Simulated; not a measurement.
C$_{11}$H: single-point calculation

System: C$_{11}$H (slab, 12 atoms in the cell).
Method: DFT, PBE, dispersion d3bj, plane waves, PAW, no spin polarisation.

The structure derives from a Materials Project entry.

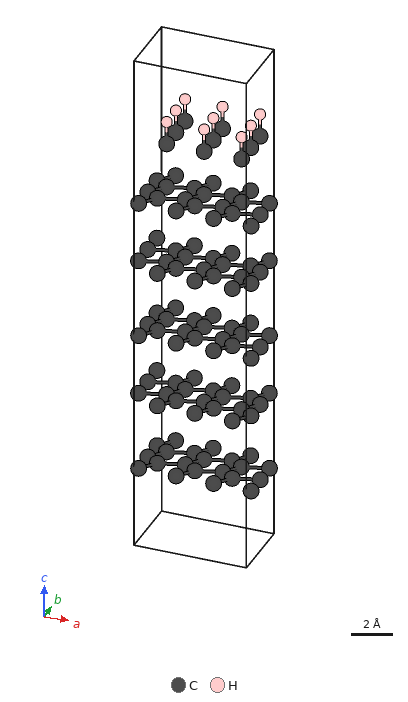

Figure 1. The input geometry (ball-and-stick view of the 3 × 3 repeat of the cell, with the vacuum cut short, seen slightly off an axis). Near neighbours in the crystal (not all of them lie inside the picture): C has 3 C at 1.42 Å; C has 1 H at 1.12 Å; H has 1 C at 1.12 Å.

## Input
```yaml
crystal:
  lattice:
    - [2.4655379961, 0.0, 0.0]
    - [-1.2327689981, 2.1341461166, 0.0]
    - [0.0, 0.0, 33.6979673684]
  atoms:
    - { symbol: C, position: [0.0833101797, 0.1666203594, 0.2522407333] }
    - { symbol: C, position: [0.4166898203, 0.8333796406, 0.2522407333] }
    - { symbol: C, position: [0.5833101797, 0.1666203594, 0.3531231674] }
    - { symbol: C, position: [0.9166898203, 0.8333796406, 0.3531231674] }
    - { symbol: C, position: [0.083256823, 0.166513646, 0.4540874483] }
    - { symbol: C, position: [0.416743177, 0.833486354, 0.4540874483] }
    - { symbol: C, position: [0.5832126463, 0.1664252925, 0.5544438381] }
    - { symbol: C, position: [0.9167873537, 0.8335747075, 0.5544438381] }
    - { symbol: C, position: [0.0834077919, 0.1668155838, 0.6552670141] }
    - { symbol: C, position: [0.4165922081, 0.8331844162, 0.6552670141] }
    - { symbol: C, position: [0.75, 0.5, 0.7476899602] }
    - { symbol: H, position: [0.75, 0.5, 0.7810013063] }
kpoints:
  mp_grid: { grid: [10, 10, 1] }
hamiltonian:
  xc: pbe
  dispersion: d3bj
scf:
  occupations: { method: gaussian, width: 0.1 }
output:
  forces: true
  eigenvalues: true
efield:
  axis: 3
  dipole_correction: true
  ramp_width: 0.04
accuracy: low
```

Hardware: 1 thread of Intel Xeon @ 2.50GHz (Skylake/Cascade Lake), 189 GiB of memory available, shared host.

Command:
```bash
dft run input.yaml --threads 1 --pin off --max-ram 2560MiB --backend cpu --events-out ev --progress --plain --runs-dir out
```

## What the program printed
```
Engine: dft, x86_64-unknown-linux-gnu
Pseudopotentials: kind: paw
Pseudopotential: C, paw, valence charge 4, recommended cutoff 420 eV (normal), C.paw
Pseudopotential: H, paw, valence charge 1, recommended cutoff 420 eV (normal), H.paw
Functional definition: PBE
  parameter kappa = 0.804
  parameter beta = 0.06672455060314922
  exchange = pbe_x(kappa = kappa, mu = beta*pi^2/3)
  correlation = pbe_c(beta = beta)
Crystal: 12 atoms, lattice volume = 177.313 Å³
Basis set: ecut = 420 eV, 3347 PW (Γ), exchange–correlation on 36×36×480 points (8 copies of the dense FFT grid, shifted against one another)
Bands: 35, of which v1, the nominal top of the filled ones, is band 23 counted from 1 (22 counted from 0)
Symmetry: 4 space group operations
Space group: Cmm2 (ITA 35), of the structure as read, at distance tolerance 5.6e-5 Å
k-points: 31 of 100
Non-local potential: C, projectors of the file, l = 0: 2, l = 1: 2, l = 2: 1
Non-local potential: H, projectors of the file, l = 0: 2, l = 1: 1
PAW form: soft (Blöchl's): semilocal exchange-correlation on the pseudo side does not see the compensation charge
PAW one-centre angular grid: C, 110 points (default); XC on 64 Gauss nodes
PAW one-centre angular grid: H, 110 points (default); XC on 64 Gauss nodes
Initial density: superposition of atomic densities (neutral atoms: chi_scale 0, normalization atom), corrected by the library's trained network
Initial wavefunctions: pseudopotential atomic-orbital guess
Functional: x = pbe(κ = 0.804, μ = 0.2195149727645171), c = pbe(β = 0.06672455060314922)
SCF iter   1: F=—  HF=-2773.398749 eV  |F-HF|=—  |Δ(HF+E_count)|=         —  Δρ=4.12e-3  dr2=1.99e-1  ethr=1.77e-3  p=-0.016 e·Å  D=-1.60e-2 V/Å  ΔV_dip=0.54 eV  dr2_dipole=6.50e-2  V_vac-E_F(+/−)=5.57/5.03 eV  ⟨swp⟩=12.0  Hψ=6659  notcnv=0  defer=27
efield: sawtooth ramp at fractional position 0.9966 (placed from the atoms, in the widest stretch of the axis that holds none; the zero of the levels goes with the place), width 0.0400; the density the first Hamiltonian is built on has a dipole p = -0.016 e·Å; the dipole correction subtracts the counter field D = -1.60e-2 V/Å, which shifts the + side's vacuum level by +0.54 eV against the − side's; the planar-averaged density in the ramp window peaks in size at 4.1e-5 e/Å³
preconditioner: auto → LDOS  [insulator: Δε(μ)=0.154 eV  Ē_g=14.609 eV  σ=0.100 eV  W_gap=0.50  n_scr=22 (ndim 8)  ℏωp=18.7 eV  f_vac=0.392  D(μ)=2.05/eV (n_scr^D=14)  ε∞_Penn≈2.6  β→1.0]
SCF iter   2: F=—  HF=-2773.398644 eV  |F-HF|=—  |Δ(HF+E_count)|=   1.05e-4  Δρ=2.30e-3  dr2=9.32e-2  ethr=4.43e-4  p=0.008 e·Å  D=7.77e-3 V/Å  ΔV_dip=-0.26 eV  dr2_dipole=2.79e-3  V_vac-E_F(+/−)=4.47/4.73 eV  ⟨swp⟩=1.8  Hψ=1460  notcnv=0  defer=136
SCF iter   3: F=—  HF=-2773.393205 eV  |F-HF|=—  |Δ(HF+E_count)|=   5.44e-3  Δρ=6.93e-4  dr2=8.89e-3  ethr=2.07e-4  p=0.010 e·Å  D=1.00e-2 V/Å  ΔV_dip=-0.34 eV  dr2_dipole=3.62e-3  V_vac-E_F(+/−)=4.47/4.81 eV  ⟨swp⟩=1.5  Hψ=998  notcnv=0  defer=136
SCF iter   4: F=—  HF=-2773.392900 eV  |F-HF|=—  |Δ(HF+E_count)|=   3.06e-4  Δρ=2.33e-4  dr2=8.23e-4  ethr=1.98e-5  p=0.009 e·Å  D=9.54e-3 V/Å  ΔV_dip=-0.32 eV  dr2_dipole=3.11e-4  V_vac-E_F(+/−)=4.38/4.70 eV  ⟨swp⟩=1.4  Hψ=1374  notcnv=0  defer=117
SCF iter   5: F=—  HF=-2773.392802 eV  |F-HF|=—  |Δ(HF+E_count)|=   9.83e-5  Δρ=9.62e-5  dr2=1.53e-4  ethr=1.83e-6  p=0.009 e·Å  D=9.28e-3 V/Å  ΔV_dip=-0.31 eV  dr2_dipole=6.07e-5  V_vac-E_F(+/−)=4.34/4.65 eV  ⟨swp⟩=2.1  Hψ=1174  notcnv=0  defer=117
SCF iter   6: F=—  HF=-2773.392778 eV  |F-HF|=—  |Δ(HF+E_count)|=   2.34e-5  Δρ=8.45e-5  dr2=1.09e-4  ethr=3.39e-7  p=0.006 e·Å  D=6.54e-3 V/Å  ΔV_dip=-0.22 eV  dr2_dipole=1.54e-6  V_vac-E_F(+/−)=4.33/4.55 eV  ⟨swp⟩=2.0  Hψ=1276  notcnv=0  defer=117
SCF iter   7: F=—  HF=-2773.392756 eV  |F-HF|=—  |Δ(HF+E_count)|=   2.18e-5  Δρ=2.57e-5  dr2=1.06e-5  ethr=2.42e-7  p=0.007 e·Å  D=7.37e-3 V/Å  ΔV_dip=-0.25 eV  dr2_dipole=8.23e-6  V_vac-E_F(+/−)=4.33/4.58 eV  ⟨swp⟩=2.0  Hψ=1235  notcnv=0  defer=117
SCF iter   8: F=—  HF=-2773.392759 eV  |F-HF|=—  |Δ(HF+E_count)|=   2.73e-6  Δρ=1.24e-5  dr2=1.07e-6  ethr=2.36e-8  p=0.007 e·Å  D=6.65e-3 V/Å  ΔV_dip=-0.22 eV  dr2_dipole=1.54e-8  V_vac-E_F(+/−)=4.33/4.55 eV  ⟨swp⟩=2.0  Hψ=1266  notcnv=0  defer=121
SCF iter   9: F=—  HF=-2773.392759 eV  |F-HF|=—  |Δ(HF+E_count)|=   7.83e-8  Δρ=8.01e-6  dr2=8.27e-7  ethr=2.38e-9  p=0.006 e·Å  D=6.56e-3 V/Å  ΔV_dip=-0.22 eV  dr2_dipole=1.85e-7  V_vac-E_F(+/−)=4.33/4.55 eV  ⟨swp⟩=2.0  Hψ=1311  notcnv=0  defer=121
SCF iter  10: F=—  HF=-2773.392759 eV  |F-HF|=—  |Δ(HF+E_count)|=   7.21e-8  Δρ=3.41e-6  dr2=1.05e-7  ethr=1.84e-9  p=0.006 e·Å  D=6.54e-3 V/Å  ΔV_dip=-0.22 eV  dr2_dipole=5.70e-8  V_vac-E_F(+/−)=4.33/4.55 eV  ⟨swp⟩=2.0  Hψ=1208  notcnv=0  defer=121
SCF iter  11: F=-2773.392759 eV  HF=-2773.392759 eV  |F-HF|=2.45e-8  |Δ(HF+E_count)|=   1.38e-8  Δρ=1.27e-6  dr2=5.03e-9  ethr=2.22e-10  p=0.006 e·Å  D=6.59e-3 V/Å  ΔV_dip=-0.22 eV  dr2_dipole=1.33e-9  V_vac-E_F(+/−)=4.33/4.56 eV  ⟨swp⟩=26.5  Hψ=6794  notcnv=0
the search or the solves at the SCF's close seem to have found levels that the self-consistency loop had missed (the run counts 1). By its estimate they hold under 1e-12 electrons; where the run keeps them, the occupations were computed again with them
SCF 1 converged in 11 iterations: F = -2773.392759 eV  dr2 = 5.03e-9
  greatest PAW one-centre occupation: 0.712 electrons in one spin orbital (limit 2), on the C atom at site 10 (counted from 0), in its partial waves of l = 0
```

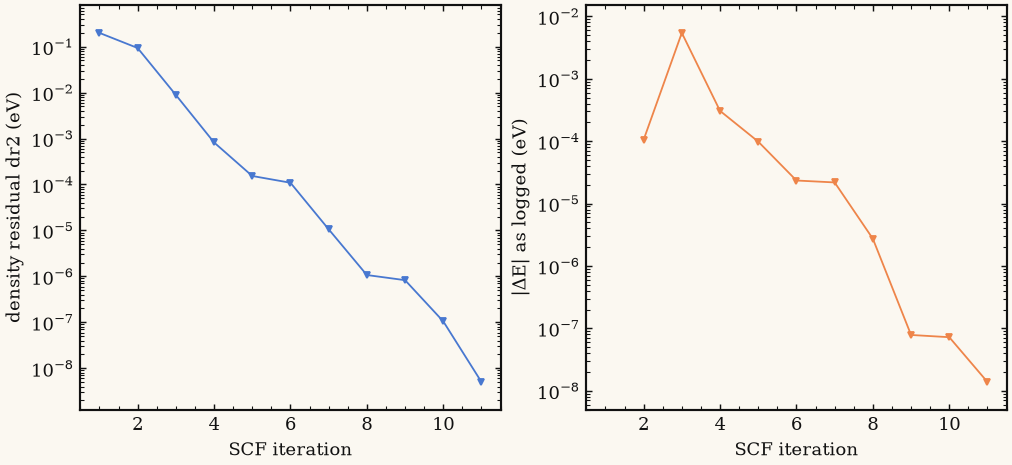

Figure 2. Convergence of the self-consistent field: density residual dr2 and size of the energy change against the SCF iteration. The residual falls at every step.

```
SCF converged after 11 iterations
Free energy (F): -2773.392759 eV
Harris-Foulkes:  -2773.392759 eV  (|F-HF|=2.45e-8)
Internal energy: -2773.381393 eV  (E = F + TS)
E sigma→0 (E₀):  -2773.387076 eV
Entropy (-TS):   -0.011366 eV (-0.947 meV/atom)
Fermi energy:    1.617383 eV
Dipole field:    D = 0.006643 V/Å  (p = 0.006509 e·Å, saw-weighted, corrected)
Work function:   Φ+ = 4.3333 eV   Φ− = 4.5571 eV
Levels:          The Fermi level and band energies are counted from a zero that moves with the ramp; work functions are not
--- Per-component energies (eV) ---
  E_band       = -302.912642
  E_kinetic    = 998.666805
  E_local      = -37875.956345  (includes V_loc(G=0)·N_el)
  E_nonlocal   = 302.506239
  E_hartree    = 18502.541222
  E_xc         = -533.148597
  E_vxc        = -660.170803  (∫ρ·V_xc dr)
  E_paw        = -1091.595520  (= ΣΔE_a)
  E_vpaw       = -73.327585  (= ΣTr[D̂ρ^β])
  E_aug_tail   = -0.001247  (compensation charges beyond the density's cutoff)
  E_efield     = 0.000022  (sawtooth field / dipole correction)
  E_vefield    = 0.296176  (∫n·V_field dr)
  E_ewald      = 16925.246706
  E_disp       = -1.640678  (pairwise vdW)
  E_smearing   = -0.011366  (= −TS)
  E_closure    = -0.000000  (closes the sum)
  Σ components = -2773.392759   (vs F -2773.392759, Δ=0.00e0)
--- Forces (eV/Å), atoms counted from 1 ---
  atom   1  C     -0.00000000     0.00986275    -0.00574699
  atom   2  C      0.00000000    -0.00986275    -0.00574699
  atom   3  C     -0.00000000     0.01566976     0.00296333
  atom   4  C      0.00000000    -0.01566976     0.00296333
  atom   5  C     -0.00000000     0.03864823    -0.00279404
  atom   6  C      0.00000000    -0.03864823    -0.00279404
  atom   7  C     -0.00000000     0.04467950     0.00932058
  atom   8  C      0.00000000    -0.04467950     0.00932058
  atom   9  C      0.00000000    -0.03553055     0.01326702
  atom  10  C     -0.00000000     0.03553055     0.01326702
  atom  11  C      0.00000000     0.00000000     0.01527760
  atom  12  H      0.00000000     0.00000000    -0.04922401
  max |Σ_I F_I| component: 7.34e-5 eV/Å
--- Band table (eV; the first three rows and the last of 31) ---
  k-point 0: bands = ["-17.7364", "-17.6569", "-17.5674", "-17.5082", "-17.0461", "-11.1423", "-6.4496", "-6.0716", "-5.5752", "-5.1021", "-4.7636", "-2.5694", "-1.1571", "-1.1437", "-1.1398", "-1.1305", "-1.1274", "-1.1259", "-1.0956", "-1.0646", "-0.6031", "-0.5856", "4.8617", "5.4611", "6.2647", "6.6273", "7.0896", "7.6324", "7.6375", "7.8847", "8.2936", "9.4971", "9.8899", "10.2067", "10.2242"]
  k-point 1: bands = ["-17.4985", "-17.4200", "-17.3317", "-17.2734", "-16.8104", "-10.9044", "-6.1613", "-5.7861", "-5.2937", "-4.8250", "-4.4897", "-2.3597", "-2.0640", "-2.0474", "-2.0412", "-1.9847", "-1.6333", "-1.6186", "-1.6047", "-1.5690", "-1.5172", "-1.0611", "5.1574", "5.7795", "6.5849", "6.8135", "6.9284", "7.4041", "7.4141", "8.1690", "8.6026", "9.7493", "10.1620", "10.3076", "10.3278"]
  k-point 2: bands = ["-16.7888", "-16.7130", "-16.6282", "-16.5724", "-16.1071", "-10.2098", "-5.3074", "-4.9409", "-4.4620", "-4.2598", "-4.2337", "-4.2132", "-4.1667", "-4.0053", "-3.6907", "-3.6818", "-2.6544", "-2.6377", "-2.6227", "-2.5855", "-2.0809", "-1.7715", "4.8182", "6.0749", "6.7327", "6.8845", "7.5399", "7.8021", "8.3401", "9.0028", "9.5075", "10.0358", "10.0823", "10.1702", "10.2286"]
  k-point 30: bands = ["-13.3698", "-13.3088", "-13.2430", "-13.1990", "-12.7208", "-9.0952", "-9.0492", "-9.0008", "-8.9651", "-8.4733", "-7.4591", "-6.6806", "-6.6468", "-6.6172", "-6.5757", "-6.0920", "-1.3268", "-1.0465", "-0.7382", "-0.5503", "-0.3096", "0.1367", "1.4053", "3.4075", "4.1760", "4.4170", "4.7332", "5.0154", "5.3728", "10.0882", "11.3576", "11.7576", "12.2142", "12.4291", "12.5814"]
```

## Key numbers

- outcome: converged
- electrons treated: 45
- free energy: −2773.3928 eV
- Fermi energy: 1.617 eV
- gap on the k-point mesh: none (metallic)
- largest force (length of the vector): 0.049 eV/Å
- wall time: 46 s
- peak memory: 0.46 GiB

## Remarks

Settings chosen away from the usual ones: kpoints.mp_grid.grid set to [10, 10, 1] (from [12, 12, 1]); accuracy set to low; basis.ecutwfc removed. These settings are looser than, or depart from, a standard set-up, so the numbers are not reference values for this system. The input asks for low accuracy.
